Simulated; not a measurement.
# Charge state +1 of V_C-Ga_C in C (Fd-3m)

One charge state (+1) of a complex in C (Fd-3m), run in a cell of 128 host atoms with 1 site emptied and Ga put on another atom's site.

Program: an electronic-structure code. Level of theory: plane-wave PAW DFT, PBEsol; relaxation and single points of a defect supercell at fixed charge in a uniform background. Results are calculated unless marked as measured.

## Step 1: Set-up

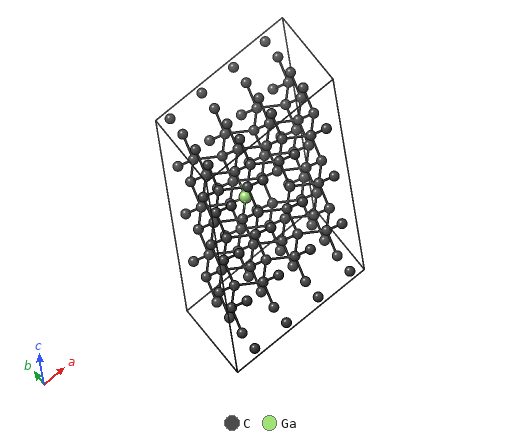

The starting structure, seen slightly off an axis (carbon dark grey, gallium green). Bonds to atoms that aren't drawn are left out.

The cell holds 127 atoms: 126 C and 1 Ga. Cell: a = 10.052 Å, b = 10.052 Å, c = 10.052 Å, α = 60.0°, β = 60.0°, γ = 60.0°. It derives from C (space group Fd-3m). Nearest the centre at fractional (0.406, 0.531, 0.531): Ga54 at 0.77 Å, C53 at 1.94 Å, C55 at 1.94 Å, C85 at 1.94 Å, C84 at 1.94 Å, C78 at 1.94 Å, C61 at 1.94 Å, C56 at 2.63 Å. The cell carries charge +1.

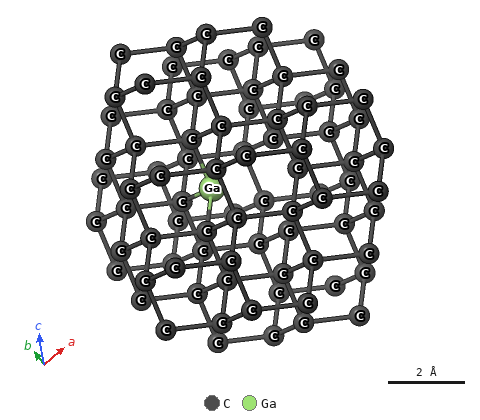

The atoms within 5 Å of the centre.

Known beforehand: the electronic dielectric constant, 5.87, and the static one, 5.87, from a response run on this crystal (DFPT, PBEsol) at that run's own cell.

The cell's shortest repeat is 10.1 Å.

Spin is on, and the cell's moment is fixed at 2 μB.

## Step 2: Relaxation, PBEsol

Random displacements of about 0.05 Å break the site symmetry at the start, so that the relaxation can reach a distorted minimum if there is one. Forces are taken at one point at (¼, ¼, ¼). The cell holds 1 electron fewer than the neutral one, with a uniform background that keeps it neutral on the whole. The moment is locked at 2 μB to get this spin state; other moments, where tried, are runs of their own.

qp1_M2.relax/input.yaml reads:

```yaml
crystal:
  lattice:
    - [0.0, 7.10752372, 7.10752372]
    - [7.10752372, 0.0, 7.10752372]
    - [7.10752372, 7.10752372, 0.0]
  atoms:
    - { symbol: C, position: [0.0, 0.0, 0.0] }
    - { symbol: C, position: [0.0625, 0.0625, 0.0625] }
[... 19 atom lines left out ...]
    - { symbol: C, position: [0.0625, 0.5625, 0.5625] }
    - { symbol: C, position: [0.0, 0.5, 0.75] }
    - { symbol: C, position: [0.0625, 0.5625, 0.8125] }
[... 4 atom lines left out ...]
    - { symbol: C, position: [0.0, 0.75, 0.5] }
    - { symbol: C, position: [0.0625, 0.8125, 0.5625] }
    - { symbol: C, position: [0.0, 0.75, 0.75] }
[... 3 atom lines left out ...]
    - { symbol: C, position: [0.25, 0.0, 0.25] }
[... 1 atom line left out ...]
    - { symbol: C, position: [0.25, 0.0, 0.5] }
[... 3 atom lines left out ...]
    - { symbol: C, position: [0.25, 0.25, 0.0] }
[... 3 atom lines left out ...]
    - { symbol: C, position: [0.25, 0.25, 0.5] }
    - { symbol: C, position: [0.3125, 0.3125, 0.5625] }
    - { symbol: C, position: [0.25, 0.25, 0.75] }
    - { symbol: C, position: [0.3125, 0.3125, 0.8125] }
    - { symbol: C, position: [0.25, 0.5, 0.0] }
[... 2 atom lines left out ...]
    - { symbol: C, position: [0.3125, 0.5625, 0.3125] }
    - { symbol: C, position: [0.25, 0.5, 0.5] }
    - { symbol: Ga, position: [0.3125, 0.5625, 0.5625] }
    - { symbol: C, position: [0.25, 0.5, 0.75] }
    - { symbol: C, position: [0.3125, 0.5625, 0.8125] }
[... 2 atom lines left out ...]
    - { symbol: C, position: [0.25, 0.75, 0.25] }
    - { symbol: C, position: [0.3125, 0.8125, 0.3125] }
    - { symbol: C, position: [0.25, 0.75, 0.5] }
    - { symbol: C, position: [0.3125, 0.8125, 0.5625] }
    - { symbol: C, position: [0.25, 0.75, 0.75] }
[... 12 atom lines left out ...]
    - { symbol: C, position: [0.5625, 0.3125, 0.3125] }
    - { symbol: C, position: [0.5, 0.25, 0.5] }
    - { symbol: C, position: [0.5625, 0.3125, 0.5625] }
    - { symbol: C, position: [0.5, 0.25, 0.75] }
    - { symbol: C, position: [0.5625, 0.3125, 0.8125] }
[... 2 atom lines left out ...]
    - { symbol: C, position: [0.5, 0.5, 0.25] }
    - { symbol: C, position: [0.5625, 0.5625, 0.3125] }
    - { symbol: C, position: [0.5625, 0.5625, 0.5625] }
    - { symbol: C, position: [0.5, 0.5, 0.75] }
    - { symbol: C, position: [0.5625, 0.5625, 0.8125] }
[... 1 atom line left out ...]
    - { symbol: C, position: [0.5625, 0.8125, 0.0625] }
    - { symbol: C, position: [0.5, 0.75, 0.25] }
    - { symbol: C, position: [0.5625, 0.8125, 0.3125] }
    - { symbol: C, position: [0.5, 0.75, 0.5] }
[... 13 atom lines left out ...]
    - { symbol: C, position: [0.75, 0.25, 0.25] }
    - { symbol: C, position: [0.8125, 0.3125, 0.3125] }
    - { symbol: C, position: [0.75, 0.25, 0.5] }
    - { symbol: C, position: [0.8125, 0.3125, 0.5625] }
[... 4 atom lines left out ...]
    - { symbol: C, position: [0.75, 0.5, 0.25] }
    - { symbol: C, position: [0.8125, 0.5625, 0.3125] }
    - { symbol: C, position: [0.75, 0.5, 0.5] }
[... 10 atom lines left out ...]
    - { symbol: C, position: [0.8125, 0.8125, 0.8125] }
  host:
    repeats: [4, 4, 4]
    atoms:
      - { symbol: C, position: [0.0, 0.0, 0.0] }
      - { symbol: C, position: [0.25, 0.25, 0.25] }
total_charge: 1
basis:
  ecutwfc: 420
  xc_grid: 2
hamiltonian:
  xc: pbesol
  pseudopotentials: { kind: paw, paw: { folder: soft_1 }, xc_functional: pbe }
kpoints:
  mp_grid: { grid: [1, 1, 1], shift: [0.25, 0.25, 0.25] }
magnetization:
  spin_polarized: true
  initial_magnetization: 2
  spin_locking: { lock_magnetization: hard }
scf:
  occupations: { method: fixed }
  max_iter: 80
output:
  forces: true
  charged_corrections:
    epsilon: 5.87
    static_epsilon: 5.87
    defect_position: [0.40625, 0.53125, 0.53125]
relax:
  f_tol: 0.02
  max_steps: 80
  random_displacement: { amplitude: 0.05, seed: 3668 }
checkpoint:
  write: "../qp1_M2.relax.run"
  compress: false
  write_wavefunctions: true
  write_every: 100000
```

Run with:

```sh
> dft run input.yaml --threads 4 --pin off --max-ram 15073MiB --backend cpu --events-out ev --progress --plain --runs-dir out
```

Numbers of over 12 decimals in the logs are rounded to 6 here.

The program printed:

```text
[... repeated set-up lines and file paths are left out, and long positions are rounded to six places ...]
Engine: dft, aarch64-unknown-linux-gnu
Pseudopotentials: kind: paw
Pseudopotential: C, paw, valence charge 4, recommended cutoff 420 eV (normal), soft_1/C.paw
Pseudopotential: Ga, paw, valence charge 13, recommended cutoff 420 eV (normal), soft_1/Ga.paw
Functional definition: PBEsol
  exchange = pbesol_x
  correlation = pbesol_c
Crystal: 127 atoms, lattice volume = 718.100 Å³
Basis set: ecut = 420 eV, 14163 PW (Γ), exchange–correlation on 144×144×144 points (8 copies of the dense FFT grid, shifted against one another)
Bands: 386, of which v1, the nominal top of the filled ones, is band 258 counted from 1 (257 counted from 0)
Symmetry: 1 space group operations
k-points: 1
Non-local potential: C, projectors of the file, l = 0: 2, l = 1: 2, l = 2: 1
Non-local potential: Ga, projectors of the file, l = 0: 2, l = 1: 2, l = 2: 3, l = 3: 1
PAW form: soft (Blöchl's): semilocal exchange-correlation on the pseudo side does not see the compensation charge
PAW frozen core: C, regenerated for the run's functional, and the local potential with it (the file was generated under x = pbe(κ = 0.804, μ = 0.219515), c = pbe(β = 0.066725))
PAW frozen core: Ga, regenerated for the run's functional, and the local potential with it (the file was generated under x = pbe(κ = 0.804, μ = 0.219515), c = pbe(β = 0.066725))
PAW one-centre angular grid: C, 110 points (default); XC on 64 Gauss nodes
PAW one-centre angular grid: Ga, 590 points (default); XC on 64 Gauss nodes
Initial density: superposition of atomic densities (chi_scale 0.1, normalization cell, long waves kept (reshape's long-wave potential 0.33 eV rms))
Starting moments: Σ|m| = 2 μB on 127 of 127 sites
Initial wavefunctions: pseudopotential atomic-orbital guess
Functional: x = pbesol(κ = 0.804, μ = 0.123457), c = pbesol(β = 0.046)
SCF iter   1: F=—  HF=-34851.509994 eV  |F-HF|=—  |Δ(HF+E_count)|=         —  Δρ=7.21e-2 (↑7.21e-2 ↓7.15e-2)  dr2=1.18e2  dr2_m=2.23e-1  M=2.000 μB ∫|m|=2.001 μB  β_m=0.30  ethr=3.10e-3  ⟨swp⟩=5.0  Hψ=2606  notcnv=0  defer=250
preconditioner: auto → Resta (q_TF=auto, 2.582 Å⁻¹)  ε∞=4.3  [insulator: Δε(μ)=0.064 eV  Ē_g=17.291 eV  n_scr=180 (ndim 8)  ℏωp=31.5 eV  f_vac=0.000  ε∞_Penn≈4.3]
spin=Collinear: Resta preconditioning applied to the charge; magnetization (m = ρ↑ − ρ↓) channel mixes plain (no charge-response kernel on spin).
SCF iter   2: F=—  HF=-34830.436839 eV  |F-HF|=—  |Δ(HF+E_count)|=    2.11e1  Δρ=5.15e-2 (↑5.15e-2 ↓5.10e-2)  dr2=5.84e1  dr2_m=1.31e-1  M=2.000 μB ∫|m|=2.007 μB  β_m=0.65  ethr=3.10e-3  ⟨swp⟩=2.5  Hψ=1275  notcnv=0  defer=249
SCF iter   3: F=—  HF=-34809.110082 eV  |F-HF|=—  |Δ(HF+E_count)|=    2.13e1  Δρ=6.35e-3 (↑6.35e-3 ↓5.93e-3)  dr2=8.15e-1  dr2_m=1.36e-2  M=2.000 μB ∫|m|=2.081 μB  β_m=0.66  ethr=3.10e-3  ⟨swp⟩=3.0  Hψ=1450  notcnv=0  defer=250
SCF iter   4: F=—  HF=-34809.024839 eV  |F-HF|=—  |Δ(HF+E_count)|=   8.52e-2  Δρ=4.47e-3 (↑4.47e-3 ↓3.19e-3)  dr2=3.47e-1  dr2_m=1.14e-2  M=2.000 μB ∫|m|=2.093 μB  β_m=0.60  ethr=1.58e-4  ⟨swp⟩=3.0  Hψ=1363  notcnv=0  defer=252
SCF iter   5: F=—  HF=-34809.004290 eV  |F-HF|=—  |Δ(HF+E_count)|=   2.05e-2  Δρ=3.42e-3 (↑3.42e-3 ↓1.32e-3)  dr2=1.68e-1  dr2_m=1.27e-2  M=2.000 μB ∫|m|=2.097 μB  β_m=0.55  ethr=6.73e-5  ⟨swp⟩=3.0  Hψ=1016  notcnv=0  defer=252
SCF iter   6: F=—  HF=-34809.001889 eV  |F-HF|=—  |Δ(HF+E_count)|=   2.40e-3  Δρ=8.92e-4 (↑8.92e-4 ↓7.00e-4)  dr2=1.14e-2  dr2_m=7.02e-4  M=2.000 μB ∫|m|=2.104 μB  β_m=0.59  ethr=3.25e-5  ⟨swp⟩=2.5  Hψ=967  notcnv=0  defer=252
SCF iter   7: F=—  HF=-34809.004737 eV  |F-HF|=—  |Δ(HF+E_count)|=   2.85e-3  Δρ=4.94e-4 (↑4.94e-4 ↓3.28e-4)  dr2=2.56e-3  dr2_m=4.50e-4  M=2.000 μB ∫|m|=2.107 μB  β_m=0.62  ethr=2.20e-6  ⟨swp⟩=3.0  Hψ=1016  notcnv=0  defer=252
SCF iter   8: F=—  HF=-34809.004937 eV  |F-HF|=—  |Δ(HF+E_count)|=   1.99e-4  Δρ=1.82e-4 (↑1.82e-4 ↓1.15e-4)  dr2=1.93e-4  dr2_m=1.01e-4  M=2.000 μB ∫|m|=2.110 μB  β_m=0.76  ethr=4.96e-7  ⟨swp⟩=2.0  Hψ=1255  notcnv=0  defer=249
SCF iter   9: F=—  HF=-34809.005095 eV  |F-HF|=—  |Δ(HF+E_count)|=   1.58e-4  Δρ=1.30e-4 (↑1.30e-4 ↓4.82e-5)  dr2=1.30e-4  dr2_m=4.13e-5  M=2.000 μB ∫|m|=2.110 μB  β_m=0.88  ethr=3.73e-8  ⟨swp⟩=3.0  Hψ=1031  notcnv=0  defer=249
SCF iter  10: F=—  HF=-34809.005119 eV  |F-HF|=—  |Δ(HF+E_count)|=   2.45e-5  Δρ=9.03e-5 (↑9.03e-5 ↓1.70e-5)  dr2=6.80e-5  dr2_m=1.70e-5  M=2.000 μB ∫|m|=2.111 μB  β_m=0.94  ethr=2.51e-8  ⟨swp⟩=2.5  Hψ=1020  notcnv=0  defer=251
SCF iter  11: F=—  HF=-34809.005126 eV  |F-HF|=—  |Δ(HF+E_count)|=   6.39e-6  Δρ=4.70e-5 (↑4.70e-5 ↓9.92e-6)  dr2=1.85e-5  dr2_m=4.65e-6  M=2.000 μB ∫|m|=2.111 μB  β_m=0.97  ethr=1.32e-8  ⟨swp⟩=2.5  Hψ=750  notcnv=0  defer=251
SCF iter  12: F=—  HF=-34809.005128 eV  |F-HF|=—  |Δ(HF+E_count)|=   2.26e-6  Δρ=2.03e-5 (↑2.03e-5 ↓4.87e-6)  dr2=3.63e-6  dr2_m=8.62e-7  M=2.000 μB ∫|m|=2.111 μB  β_m=0.98  ethr=1.94e-9  ⟨swp⟩=4.0  Hψ=1643  notcnv=0
SCF iter  13: F=—  HF=-34809.005128 eV  |F-HF|=—  |Δ(HF+E_count)|=   4.48e-7  Δρ=1.05e-5 (↑1.05e-5 ↓3.06e-6)  dr2=1.15e-6  dr2_m=1.96e-7  M=2.000 μB ∫|m|=2.110 μB  β_m=0.89  ethr=7.03e-10  ⟨swp⟩=3.0  Hψ=1724  notcnv=0
SCF iter  14: F=-34809.005128 eV  HF=-34809.005128 eV  |F-HF|=2.05e-8  |Δ(HF+E_count)|=   2.86e-9  Δρ=1.64e-6 (↑1.64e-6 ↓1.38e-6)  dr2=3.27e-8  dr2_m=9.83e-9  M=2.000 μB ∫|m|=2.110 μB  ethr=2.23e-10  ⟨swp⟩=3.0  Hψ=1333  notcnv=0
SCF 1 converged in 14 iterations: F = -34809.005128 eV  dr2 = 3.27e-8
  greatest PAW one-centre occupation: 0.999 electrons in one spin orbital (limit 2), on the Ga atom at site 53 (counted from 0), in its partial waves of l = 2
relax step   1: F+E_penalty+E_count = -34809.00512837 eV  Δ(F+E_penalty+E_count) = +0.000e0 eV  max|allowed force component| = 1.319e1 eV/Å  Δτ_max = 0.0000 Å  (14 SCF iters, dr2 threshold 1.00e-5 eV, accepted)
[... the SCF cycles and remarks between the steps are left out from here to the last step ...]
relax step   2: F+E_penalty+E_count = -34820.49971583 eV  Δ(F+E_penalty+E_count) = -1.149e1 eV  max|allowed force component| = 5.905e0 eV/Å  Δτ_max = 0.1368 Å  (10 SCF iters, dr2 threshold 1.00e-4 eV, accepted)
relax step   3: F+E_penalty+E_count = -34823.97291117 eV  Δ(F+E_penalty+E_count) = -3.473e0 eV  max|allowed force component| = 3.309e0 eV/Å  Δτ_max = 0.1571 Å  (10 SCF iters, dr2 threshold 1.00e-4 eV, accepted)
relax step   4: F+E_penalty+E_count = -34824.90338944 eV  Δ(F+E_penalty+E_count) = -9.305e-1 eV  max|allowed force component| = 1.953e0 eV/Å  Δτ_max = 0.1953 Å  (9 SCF iters, dr2 threshold 1.00e-4 eV, accepted)
[...]
relax step   8: F+E_penalty+E_count = -34824.50567812 eV  Δ(F+E_penalty+E_count) = +1.165e0 eV  max|allowed force component| = 2.615e0 eV/Å  Δτ_max = 0.2000 Å  (10 SCF iters, dr2 threshold 2.51e-6 eV, rejected (line search))
relax step   9: F+E_penalty+E_count = -34825.68158412 eV  Δ(F+E_penalty+E_count) = -1.104e-2 eV  max|allowed force component| = 1.144e-1 eV/Å  Δτ_max = 0.0167 Å  (11 SCF iters, accepted)
relax step  10: F+E_penalty+E_count = -34825.64743414 eV  Δ(F+E_penalty+E_count) = +3.415e-2 eV  max|allowed force component| = 5.723e-1 eV/Å  Δτ_max = 0.0459 Å  (8 SCF iters, dr2 threshold 5.02e-6 eV, rejected (line search))
relax step  11: F+E_penalty+E_count = -34825.68504341 eV  Δ(F+E_penalty+E_count) = -3.459e-3 eV  max|allowed force component| = 4.177e-2 eV/Å  Δτ_max = 0.0078 Å  (9 SCF iters, accepted)
SCF iter   1: F=—  HF=-34825.686399 eV  |F-HF|=—  |Δ(HF+E_count)|=         —  Δρ=2.46e-4 (↑1.94e-4 ↓2.46e-4)  dr2=1.24e-3  dr2_m=2.07e-5  M=2.000 μB ∫|m|=2.107 μB  β_m=0.30  ethr=1.57e-6  ⟨swp⟩=5.0  Hψ=1459  notcnv=0  defer=252
SCF iter   2: F=—  HF=-34825.686183 eV  |F-HF|=—  |Δ(HF+E_count)|=   2.15e-4  Δρ=1.52e-4 (↑1.25e-4 ↓1.52e-4)  dr2=3.72e-4  dr2_m=1.30e-5  M=2.000 μB ∫|m|=2.107 μB  β_m=0.48  ethr=2.41e-7  ⟨swp⟩=1.5  Hψ=793  notcnv=0  defer=240
SCF iter   3: F=—  HF=-34825.686068 eV  |F-HF|=—  |Δ(HF+E_count)|=   1.15e-4  Δρ=5.01e-5 (↑4.17e-5 ↓5.01e-5)  dr2=3.28e-5  dr2_m=3.30e-6  M=2.000 μB ∫|m|=2.107 μB  β_m=0.57  ethr=7.20e-8  ⟨swp⟩=2.0  Hψ=939  notcnv=0  defer=240
SCF iter   4: F=—  HF=-34825.685389 eV  |F-HF|=—  |Δ(HF+E_count)|=   6.79e-4  Δρ=1.52e-5 (↑1.52e-5 ↓1.04e-5)  dr2=1.18e-6  dr2_m=6.97e-7  M=2.000 μB ∫|m|=2.107 μB  β_m=0.78  ethr=6.36e-9  ⟨swp⟩=2.0  Hψ=1015  notcnv=0  defer=240
SCF iter   5: F=—  HF=-34825.685390 eV  |F-HF|=—  |Δ(HF+E_count)|=   8.63e-7  Δρ=5.45e-6 (↑5.45e-6 ↓4.05e-6)  dr2=3.59e-7  dr2_m=1.02e-7  M=2.000 μB ∫|m|=2.107 μB  β_m=0.81  ethr=2.30e-10  ⟨swp⟩=2.5  Hψ=1047  notcnv=0  defer=240
SCF iter   6: F=—  HF=-34825.685390 eV  |F-HF|=—  |Δ(HF+E_count)|=   8.43e-8  Δρ=2.66e-6 (↑1.63e-6 ↓2.66e-6)  dr2=1.01e-7  dr2_m=1.89e-8  M=2.000 μB ∫|m|=2.107 μB  β_m=0.80  ethr=6.95e-11  ⟨swp⟩=2.0  Hψ=1006  notcnv=0  defer=240
iter 7 did not close the SCF: its close was put off for a magnetic moment that had not settled (scf_convergence_deferred on its scf_iter line)
SCF iter   7: F=-34825.685390 eV  HF=-34825.685390 eV  |F-HF|=2.04e-10  |Δ(HF+E_count)|=   1.29e-8  Δρ=8.59e-7 (↑8.59e-7 ↓7.57e-7)  dr2=4.26e-9  dr2_m=3.55e-9  M=2.000 μB ∫|m|=2.107 μB  β_m=0.89  ethr=1.94e-11  ⟨swp⟩=3.5  Hψ=1631  notcnv=0
SCF iter   8: F=-34825.685390 eV  HF=-34825.685390 eV  |F-HF|=1.00e-9  |Δ(HF+E_count)|=   4.74e-9  Δρ=2.67e-7 (↑2.25e-7 ↓2.67e-7)  dr2=1.39e-9  dr2_m=2.20e-10  M=2.000 μB ∫|m|=2.107 μB  ethr=1.00e-12  ⟨swp⟩=1.0  Hψ=1870  notcnv=0
SCF 12 converged in 8 iterations: F = -34825.685390 eV  dr2 = 1.39e-9
relax step  12: F+E_penalty+E_count = -34825.68539026 eV  Δ(F+E_penalty+E_count) = -3.468e-4 eV  max|allowed force component| = 1.805e-2 eV/Å  Δτ_max = 0.0041 Å  (8 SCF iters, accepted)
NSCF: frozen V_eff on 1 k-points
the band table was solved once a step of the walk had ended and its energy, with any forces and stress, was formed, with the checks that follow a solve (3532 applications of the Hamiltonian). They found nothing against the state; [...]
SCF converged after 8 iterations
Stability checked in part: among states of this total moment the steps that led to this state did not find it unstable. No probe was made; neither looks for a lower state of another moment (fixed_total_moment; see scf.lower_state_search)
Magnetization: 2.0000 μB (259.0000 up, 257.0000 down)
Absolute magnetization: 2.1119 μB (∫|ρ↑−ρ↓|, with the PAW one-centre terms)
Spin contamination: 0.0040 ħ² per cell (⟨S²⟩ above its minimum at these occupations)
Per-site moments (μB) at R_I (Å): [(0.00140817, 0.633974), (0.00131893, 0.633899), (0.00213728, 0.633660), [... 124 left out ...]
Free energy (F): -34825.685390 eV
Harris-Foulkes:  -34825.685390 eV  (|F-HF|=1.00e-9)
Internal energy: -34825.685390 eV  (E = F + TS)
E sigma→0 (E₀):  -34825.685390 eV
Fermi energy:    13.848731 (↑ 14.295576, ↓ 13.206567) eV
--- Per-component energies (eV) ---
  E_band       = 2277.725137
  E_kinetic    = 11449.888659
  E_local      = -8125.717041  (includes V_loc(G=0)·N_el)
  E_nonlocal   = 2803.810951
  E_hartree    = 2498.592424
  E_xc         = -6035.128749
  E_vxc        = -7454.700393  (∫ρ·V_xc dr)
  E_paw        = -14058.974734  (= ΣΔE_a)
  E_vpaw       = -1392.744023  (= ΣTr[D̂ρ^β])
  E_aug_tail   = 0.002318  (compensation charges beyond the density's cutoff)
  E_ewald      = -23361.680857
  E_core_change = 3.521640  (= ΣΔE_core)
  E_smearing   = -0.000000  (= −TS)
  E_closure    = -0.000000  (closes the sum)
  E_deformation_potential = 21.888000  (in the stress; not in F)
  Σ components = -34825.685390   (vs F -34825.685390, Δ=0.00e0)
--- Forces (eV/Å), atoms counted from 1 ---
  atom   1  C      0.00211477     0.00151136    -0.00022558
  atom   2  C      0.00140726    -0.00066816     0.00160048
  [... 50 atoms left out ...]
  atom  53  C      0.00491165     0.01804676     0.01649157
  atom  54  Ga     0.00055330    -0.00406806    -0.00595126
  atom  55  C      0.00826747     0.01204801    -0.00706986
  [... 5 atoms left out ...]
  atom  61  C      0.00198734     0.00365597    -0.00319842
  [... 16 atoms left out ...]
  atom  78  C     -0.00241420    -0.00121050    -0.00013473
  [... 5 atoms left out ...]
  atom  84  C     -0.01039745    -0.01017016     0.00498533
  atom  85  C     -0.00113305    -0.00907338    -0.01423998
  atom  86  C     -0.00269657     0.00180715    -0.00285293
  [... 3 atoms left out ...]
  atom  90  C     -0.00924406    -0.00071867     0.00789349
  [... 1 atom left out ...]
  atom  92  C     -0.00491203     0.00308071    -0.00211236
  [... 35 atoms left out ...]
  max |Σ_I F_I| component: 7.20e-6 eV/Å
--- Charged-cell corrections in eV (Makov–Payne, q = +1.000 e, ε = 5.870) ---
  F (periodic)     = -34825.685390  (uncorrected; the corrections below are reported, never added to it)
  E_corr1          = +0.395605  (monopole, q²α_M/2εL)
  F Makov-Payne    = -34825.289785  (F + E_corr1; no measured alignment; for a localised charge, not one spread in a band: unchecked)
  no potential alignment in this run, which stands beside a crystal: run the host's input off dft write-host-input, and read the two finished runs by dft place-levels (neither reads a slab, a wire or a sheet, whose cell leaves a vacuum)
--- Band table (eV) ---
  k-point 0 ↑: bands = ["-7.9904", "-7.1317", "-6.6061", "-6.5534", [... 378 left out ...] "24.3675", "24.4031", "24.5345", "24.5580"]
  k-point 0 ↓: bands = ["-7.9717", "-7.1132", "-6.5901", "-6.5389", [... 378 left out ...] "24.3915", "24.4259", "24.5505", "24.5788"]
--- Relaxed structure (12 steps of the walk, 10 accepted, 0 SCFs on fresh bases) ---
  F+E_penalty+E_count = -34825.68539026 eV   max|allowed force component| = 1.805e-2 eV/Å
  atoms:
    - { symbol: C, position: [-0.000426, -1.0719521172729068e-5, 0.000269] }
    - { symbol: C, position: [0.062057, 0.062589, 0.062877] }
    [... 50 atoms left out ...]
    - { symbol: C, position: [0.245790, 0.491953, 0.492277] }
    - { symbol: Ga, position: [0.405945, 0.531337, 0.531616] }
    - { symbol: C, position: [0.249366, 0.492120, 0.764999] }
    [... 5 atoms left out ...]
    - { symbol: C, position: [0.249328, 0.764844, 0.492373] }
    [... 16 atoms left out ...]
    - { symbol: C, position: [0.562462, 0.297838, 0.570880] }
    [... 5 atoms left out ...]
    - { symbol: C, position: [0.562421, 0.570575, 0.298242] }
    - { symbol: C, position: [0.565981, 0.570730, 0.570954] }
    - { symbol: C, position: [0.500290, 0.500256, 0.752982] }
    [... 3 atoms left out ...]
    - { symbol: C, position: [0.499263, 0.754060, 0.246602] }
    [... 1 atom left out ...]
    - { symbol: C, position: [0.500269, 0.752767, 0.500524] }
    [... 35 atoms left out ...]
```

Wall time 7.5 min (4 threads of Arm Neoverse V2, shared host); peak memory 3.3 GiB.

[end of part 1 of 2]

[Logs are printed without paths, hosts, clocks, repeated set-up lines and the standing remarks that a program may print on its own settings, such as how far it seeks lower states.]

[Hosts, paths, dates, database ids (printed as entryN), source tags and the programs' standing remarks are cut or masked in the printed files.]

[A defect's name tells the site on which it was built; relaxed atoms can leave that site.]

[For some hosts the program warned that the k-mesh of the response run may be too coarse for force constants and the static dielectric constant; such warnings are not shown here.]
